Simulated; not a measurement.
# Density of states of Cs₃Sb

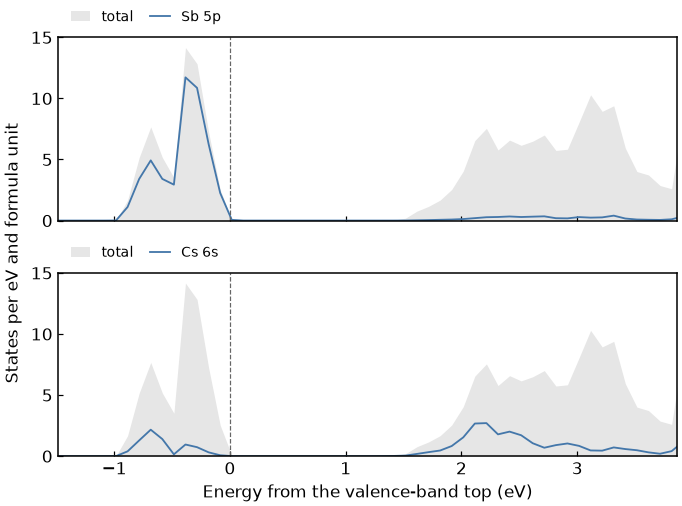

Cs₃Sb (space group Fm3̄m, No. 225); a = 9.246 Å. Computed with r²SCAN (a plane-wave cutoff of 500 eV and 6 × 6 × 6 k-points); the density of states was taken on 8 × 8 × 8 k-points. Zero is the top of the valence band. Much of the empty weight without a curve is what the projection leaves unassigned; part of that should be Cs 5d, which it lacks.

At the top of the valence band, within 1 eV of its edge, the states are mainly Sb 5p (78 %) with Cs 6s (12 %). The gap is 1.2 eV wide. The upper valence band spans 0.9 eV and holds 6 electrons per formula unit. The highest peak of filled states in the plot, at about −0.4 eV, is mostly Sb 5p (82 %).

r²SCAN as a rule gives too small a gap. Spin–orbit coupling is left out; with Sb it would split and shift some states. The run says nothing on whether this crystal structure is the stable one.

Cost of the run (SCF, states at listed k-points, bands and DOS, r2SCAN, Cs3Sb, 4 atoms, k-mesh 6×6×6, cutoff 500 eV, dense mesh 8×8×8): 6 s of wall time on 4 threads of AMD EPYC 9R45 (Zen 5), shared host.
